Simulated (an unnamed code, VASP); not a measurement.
# CoSi in two plane-wave programs, part 2 of 2

One calculation is typed for both programs; each brings its own data sets and cutoff. How far apart do they land?

VASP 6.6.1 and the unnamed code.

So far. Step 2 (VASP: single point, PBE): The run ends at a pressure of -0.62 GPa, with forces up to 0.27 eV/Å.

The database entry behind the starting cell differs from later determinations by our own check (0.1 to 0.3 % short, probably kX units), so it need not match the best structure at ambient conditions.

## (3) the unnamed code: single point, PBE

Level of this step: the unnamed code beside VASP: Kohn-Sham DFT, plane waves, PBE (unnamed code).

The unnamed code runs on its default PAW (the set named soft_2) files.

The same cell, functional, mesh and smearing now go to the unnamed code, which takes its cutoff from its data sets.

The input, input.yaml:

```yaml
crystal:
  lattice:
    - [4.438, 0.0, 0.0]
    - [0.0, 4.438, 0.0]
    - [0.0, 0.0, 4.438]
  atoms:
    - { symbol: Co, position: [0.86, 0.64, 0.36], spin: 2.0 }
    - { symbol: Co, position: [0.64, 0.36, 0.86], spin: 2.0 }
    - { symbol: Co, position: [0.36, 0.86, 0.64], spin: 2.0 }
    - { symbol: Co, position: [0.14, 0.14, 0.14], spin: 2.0 }
    - { symbol: Si, position: [0.157, 0.343, 0.657] }
    - { symbol: Si, position: [0.343, 0.657, 0.157] }
    - { symbol: Si, position: [0.657, 0.157, 0.343] }
    - { symbol: Si, position: [0.843, 0.843, 0.843] }
hamiltonian:
  xc: pbe
  pseudopotentials: { kind: paw }
magnetization:
  spin_polarized: true
kpoints:
  mp_grid: { grid: [6, 6, 6] }
scf:
  occupations: { method: fermi_dirac, width: 0.05 }
  n_extra_bands: 6
output:
  forces: true
  stress: true
  eigenvalues: true
```

Run with:

```bash
$ dft run input.yaml --threads 4 --pin off --max-ram 9216MiB --backend cpu --events-out ev --progress --plain --runs-dir out
```

Numbers of over 12 decimals in the logs are rounded to 6 here.

The program printed:

```text
Warning: the band count 48 (scf.n_extra_bands) hosts the net moment |M| = 8.0000 μB (N_el = 84) but caps the reachable moment at 2·n_bands − N_el = 12.0000 μB, below the 56 bands that the automatic rule leaves for it — a moment growing past the seed, or the majority channel's smearing tail, pins there with fewer empty majority states than that count leaves; raise or omit scf.n_extra_bands unless the cap is intended
scf.n_extra_bands = 6 over 42 filled bands (N_el = 84.0): the run solves 48 bands
Engine: dft, aarch64-unknown-linux-gnu
Pseudopotentials: kind: paw
Pseudopotential: Co, paw, valence charge 17, recommended cutoff 420 eV (normal), Co.paw
Pseudopotential: Si, paw, valence charge 4, recommended cutoff 420 eV (normal), Si.paw
Functional definition: PBE
  parameter kappa = 0.804
  parameter beta = 0.066725
  exchange = pbe_x(kappa = kappa, mu = beta*pi^2/3)
  correlation = pbe_c(beta = beta)
Crystal: 8 atoms, lattice volume = 87.410 Å³
Basis set: ecut = 420 eV, 1743 PW (Γ), exchange–correlation on 60×60×60 points (8 copies of the dense FFT grid, shifted against one another)
Bands: 48, of which v1, the nominal top of the filled ones, is band 42 counted from 1 (41 counted from 0)
Symmetry: 12 space group operations
Space group: P213 (ITA 198), of the structure as read, at distance tolerance 4.4e-5 Å
Magnetic group: BNS 198.9 (UNI 1511), of the structure as read, at distance tolerance 4.4e-5 Å
k-points: 24 of 216 (time reversal used)
Non-local potential: Co, projectors of the file, l = 0: 3, l = 1: 2, l = 2: 3, l = 3: 1
Non-local potential: Si, projectors of the file, l = 0: 2, l = 1: 2, l = 2: 2
PAW form: soft (Blöchl's): semilocal exchange-correlation on the pseudo side does not see the compensation charge
PAW one-centre angular grid: Co, 590 points (default); XC on 64 Gauss nodes
PAW one-centre angular grid: Si, 110 points (default); XC on 64 Gauss nodes
Initial density: superposition of atomic densities (chi_scale 0.1, normalization cell)
Starting moments: Σ|m| = 8 μB on 4 of 8 sites
Initial wavefunctions: pseudopotential atomic-orbital guess
Functional: x = pbe(κ = 0.804, μ = 0.219515), c = pbe(β = 0.066725)
iter 1 solved again at ethr=2.04e-3 eV; its pass at ethr=3.10e-3 eV (dr2=1.72e0 eV) is discarded
SCF iter   1: F=—  HF=-23044.549158 eV  |F-HF|=—  |Δ(HF+E_count)|=         —  Δρ=1.51e-1 (↑1.51e-1 ↓1.13e-1)  dr2=1.73e0  dr2_m=1.36e1  M=1.757 μB ∫|m|=2.813 μB  β_m=0.30  ethr=2.04e-3  ⟨swp⟩=1.0  Hψ=12474  notcnv=0
Mixer restart at iter 1: flushing history
preconditioner: auto → Kerker (q_TF=auto, 2.710 Å⁻¹)  [metal: Δε(μ)=0.001 eV  Ē_g=6.032 eV  σ=0.050 eV  W_gap=0.01  n_scr=26 (ndim 8)  ℏωp=28.6 eV  f_vac=0.000  D(μ)=9.58/eV (n_scr^D=122)]
spin=Collinear: Kerker preconditioning applied to the charge; magnetization (m = ρ↑ − ρ↓) channel mixes plain (no charge-response kernel on spin).
SCF iter   2: F=—  HF=-23046.101620 eV  |F-HF|=—  |Δ(HF+E_count)|=    1.55e0  Δρ=1.28e-1 (↑1.17e-1 ↓1.28e-1)  dr2=1.28e0  dr2_m=1.18e1  M=0.712 μB ∫|m|=1.738 μB  β_m=0.65  ethr=2.04e-3  ⟨swp⟩=2.0  Hψ=2957  notcnv=0
SCF iter   3: F=—  HF=-23052.584667 eV  |F-HF|=—  |Δ(HF+E_count)|=    6.48e0  Δρ=5.62e-2 (↑5.62e-2 ↓4.05e-2)  dr2=6.08e-1  dr2_m=1.75e0  M=0.140 μB ∫|m|=0.735 μB  β_m=0.82  ethr=1.53e-3  ⟨swp⟩=3.1  Hψ=4970  notcnv=0  defer=5
SCF iter   4: F=—  HF=-23052.809947 eV  |F-HF|=—  |Δ(HF+E_count)|=   2.25e-1  Δρ=2.55e-2 (↑2.55e-2 ↓6.97e-3)  dr2=6.83e-1  dr2_m=9.30e-2  M=-0.040 μB ∫|m|=0.051 μB  β_m=0.74  ethr=7.24e-4  ⟨swp⟩=2.6  Hψ=4510  notcnv=0  defer=9
SCF iter   5: F=—  HF=-23052.681941 eV  |F-HF|=—  |Δ(HF+E_count)|=   1.28e-1  Δρ=9.97e-3 (↑9.97e-3 ↓4.79e-3)  dr2=3.24e-2  dr2_m=3.76e-2  M=0.026 μB ∫|m|=0.138 μB  β_m=0.87  ethr=7.24e-4  ⟨swp⟩=2.1  Hψ=3612  notcnv=0  defer=11
SCF iter   6: F=—  HF=-23052.675575 eV  |F-HF|=—  |Δ(HF+E_count)|=   6.37e-3  Δρ=7.36e-3 (↑5.01e-3 ↓7.36e-3)  dr2=8.58e-2  dr2_m=1.41e-3  M=-0.009 μB ∫|m|=0.014 μB  β_m=0.87  ethr=3.86e-5  ⟨swp⟩=2.0  Hψ=3889  notcnv=0  defer=11
SCF iter   7: F=—  HF=-23052.675294 eV  |F-HF|=—  |Δ(HF+E_count)|=   2.82e-4  Δρ=4.02e-3 (↑2.40e-3 ↓4.02e-3)  dr2=1.76e-3  dr2_m=8.20e-3  M=-0.016 μB ∫|m|=0.051 μB  β_m=0.93  ethr=3.86e-5  ⟨swp⟩=2.1  Hψ=3737  notcnv=0  defer=13
SCF iter   8: F=—  HF=-23052.675143 eV  |F-HF|=—  |Δ(HF+E_count)|=   1.50e-4  Δρ=1.16e-3 (↑1.16e-3 ↓8.31e-4)  dr2=7.88e-5  dr2_m=7.88e-4  M=-0.005 μB ∫|m|=0.018 μB  β_m=0.97  ethr=2.09e-6  ⟨swp⟩=2.3  Hψ=3739  notcnv=0  defer=13
SCF iter   9: F=—  HF=-23052.675100 eV  |F-HF|=—  |Δ(HF+E_count)|=   4.39e-5  Δρ=1.46e-4 (↑1.46e-4 ↓4.69e-5)  dr2=7.36e-6  dr2_m=6.98e-6  M=-0.000 μB ∫|m|=0.002 μB  β_m=0.98  ethr=9.39e-8  ⟨swp⟩=2.1  Hψ=3516  notcnv=0  defer=13
SCF iter  10: F=—  HF=-23052.675113 eV  |F-HF|=—  |Δ(HF+E_count)|=   1.30e-5  Δρ=8.76e-6 (↑8.76e-6 ↓4.81e-6)  dr2=5.02e-8  dr2_m=1.07e-8  M=-0.000 μB ∫|m|=0.000 μB  β_m=0.99  ethr=8.76e-9  ⟨swp⟩=1.5  Hψ=2825  notcnv=0  defer=13
SCF iter  11: F=—  HF=-23052.675113 eV  |F-HF|=—  |Δ(HF+E_count)|=   2.05e-8  Δρ=4.17e-6 (↑4.17e-6 ↓2.97e-6)  dr2=3.62e-8  dr2_m=3.61e-10  M=0.000 μB ∫|m|=0.000 μB  β_m=1.00  ethr=5.98e-11  ⟨swp⟩=2.0  Hψ=4318  notcnv=0  defer=13
SCF iter  12: F=-23052.675113 eV  HF=-23052.675113 eV  |F-HF|=2.82e-9  |Δ(HF+E_count)|=   5.50e-9  Δρ=1.16e-6 (↑1.16e-6 ↓1.06e-6)  dr2=3.33e-9  dr2_m=6.16e-12  M=0.000 μB ∫|m|=0.000 μB  ethr=4.31e-11  ⟨swp⟩=3.4  Hψ=7086  notcnv=0
SCF 1 converged in 12 iterations: F = -23052.675113 eV  dr2 = 3.33e-9
  greatest PAW one-centre occupation: 1.000 electrons in one spin orbital (limit 2), on the Co atom at site 3 (counted from 0), in its partial waves of l = 1
WARN: the starting moments were not kept: the SCF closed with an absolute magnetisation of 5.7e-6 μB, where they sum to 8 μB in size (4 sites). That is at most 0.1 of that sum. Measured as dr2_m measures the in/out step, that magnetisation stands 1.1e-11 eV from none, at or under the dr2_threshold of 1.0e-7 eV: it is no larger than a step whose dr2_m would equal this threshold. The system may hold no moment; this SCF [...]
SCF converged after 12 iterations
Magnetization: 0.0000 μB (42.0000 up, 42.0000 down)
Absolute magnetization: 0.0000 μB (∫|ρ↑−ρ↓|, with the PAW one-centre terms)
Spin contamination: 0.0000 ħ² per cell (⟨S²⟩ above its minimum at these occupations)
Per-site moments (μB) at R_I (Å): [(9.24307167523011e-7, 0.941734), (9.243071671021124e-7, 0.941734), (9.243071676254472e-7, 0.941734), (9.24307167648634e-7, 0.941734), (-8.073724989073275e-8, 0.941734), (-8.073724988095697e-8, 0.941734), (-8.07372498229775e-8, 0.941734), (-8.073725014017549e-8, 0.941734)]
Free energy (F): -23052.675113 eV
Harris-Foulkes:  -23052.675113 eV  (|F-HF|=2.82e-9)
Internal energy: -23052.660689 eV  (E = F + TS)
E sigma→0 (E₀):  -23052.667901 eV
Entropy (-TS):   -0.014423 eV (-1.803 meV/atom)
Fermi energy:    16.655098 eV
--- Per-component energies (eV) ---
  E_band       = -953.273329
  E_kinetic    = 2009.782287
  E_local      = -14252.550225  (includes V_loc(G=0)·N_el)
  E_nonlocal   = 1921.616291
  E_hartree    = 6185.657614
  E_xc         = -869.368944
  E_vxc        = -1025.150284  (∫ρ·V_xc dr)
  E_paw        = -8118.645294  (= ΣΔE_a)
  E_vpaw       = -1978.295790  (= ΣTr[D̂ρ^β])
  E_aug_tail   = 0.000384  (compensation charges beyond the density's cutoff)
  E_ewald      = -9929.152802
  E_smearing   = -0.014423  (= −TS)
  E_closure    = -0.000000  (closes the sum)
  Σ components = -23052.675113   (vs F -23052.675113, Δ=0.00e0)
--- Forces (eV/Å), atoms counted from 1 ---
  atom   1  Co    -0.15157259     0.15157259    -0.15157259
  atom   2  Co     0.15157259    -0.15157259    -0.15157259
  atom   3  Co    -0.15157259    -0.15157259     0.15157259
  atom   4  Co     0.15157259     0.15157259     0.15157259
  atom   5  Si     0.02173238    -0.02173238     0.02173238
  atom   6  Si    -0.02173238     0.02173238     0.02173238
  atom   7  Si     0.02173238     0.02173238    -0.02173238
  atom   8  Si    -0.02173238    -0.02173238    -0.02173238
  max |Σ_I F_I| component: 1.63e-16 eV/Å
--- Stress (GPa, compression-positive) ---
       -0.274840      -0.000000       0.000000
       -0.000000      -0.274840       0.000000
        0.000000       0.000000      -0.274840
  P = ⅓ Tr σ = -0.2748 GPa (-2.748 kbar)
--- Band table (eV; the first three rows and the last of 48) ---
  k-point 0 ↑: bands = [... 38 lower, 15.8420, 15.8420, 16.6057, 16.6057, 16.6057, 19.0792, 19.0792, 19.0792, ... 2 higher]
  k-point 1 ↑: bands = [... 38 lower, 15.8432, 15.9209, 16.3665, 16.5295, 17.0421, 18.4489, 18.5778, 18.8618, ... 2 higher]
  k-point 2 ↑: bands = [... 38 lower, 15.8694, 15.9556, 16.2185, 16.3276, 17.4759, 17.9913, 18.1196, 18.3042, ... 2 higher]
  k-point 23 ↓: bands = [... 38 lower, 15.3908, 15.3908, 16.4057, 16.4057, 16.4057, 16.4057, 21.9255, 21.9255, ... 2 higher]
```

Wall time 8.7 s (4 threads of Arm Neoverse V1, shared host); peak memory 0.47 GiB.

In the SCF lines HF is the Harris–Foulkes energy and dr2 the Hartree energy of the density residual, in eV; the loop may stop once dr2 is under the threshold and the program's other checks hold. Hψ counts applications of the Hamiltonian.

The run ends at a pressure of -0.27 GPa, with forces up to 0.26 eV/Å.

## (4) Side by side

Known differences besides the PAW data sets themselves: the data sets hold 84 valence electrons in the unnamed code (default PAW (the set named soft_2) files) and 52 in VASP; the cutoff is 420 eV in the unnamed code and 400 eV in VASP; VASP leaves aspherical gradient terms in its spheres out (LASPH is not set), the unnamed code keeps them. Total energies have different zeros and are not compared.

Compared:

| quantity | unnamed code | VASP | difference |
| --- | --- | --- | --- |
| pressure (GPa) | -0.27 | -0.62 | +0.35 |

Forces (eV/Å; atoms numbered as in POSCAR):

| atom | unnamed code x, y, z | VASP x, y, z |
| --- | --- | --- |
| Co1 | -0.152, 0.152, -0.152 | -0.156, 0.156, -0.156 |
| Co2 | 0.152, -0.152, -0.152 | 0.156, -0.156, -0.156 |
| Co3 | -0.152, -0.152, 0.152 | -0.156, -0.156, 0.156 |
| Co4 | 0.152, 0.152, 0.152 | 0.156, 0.156, 0.156 |
| Si5 | 0.022, -0.022, 0.022 | 0.021, -0.021, 0.021 |
| Si6 | -0.022, 0.022, 0.022 | -0.021, 0.021, 0.021 |
| Si7 | 0.022, 0.022, -0.022 | 0.021, 0.021, -0.021 |
| Si8 | -0.022, -0.022, -0.022 | -0.021, -0.021, -0.021 |

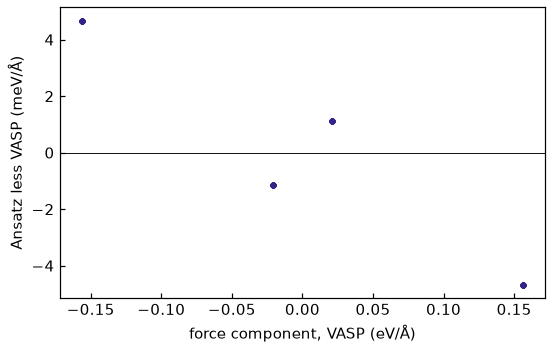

Difference of the force components against their size.

The forces differ by 3.4 meV/Å r.m.s., which is 3.1 % of the r.m.s. force of 0.11 eV/Å (both taken over all components). The unnamed code's pressure holds a Pulay correction of 0.10 GPa; VASP's holds none.

## (5) Summary of results

```json
{
 "r.m.s. force difference (single point, PBE)": "3.4 meV/Å"
}
```

In words: The r.m.s. force difference is 3.4 meV/Å (single point, PBE), within the 12 meV/Å picked in this series as the mark of a large difference. Differences of this kind measure data sets and numerical settings, not the functional's error against experiment.

[Lines on the potential files, build, host, timing and source positions are cut from VASP's logs without a mark.]

[Logs are printed without paths, hosts, clocks, repeated set-up lines and the standing remarks that a program may print on its own settings, such as how far it seeks lower states.]

[Hosts, paths, dates, database ids (printed as entryN), source tags and the programs' standing remarks are cut or masked in the printed files.]
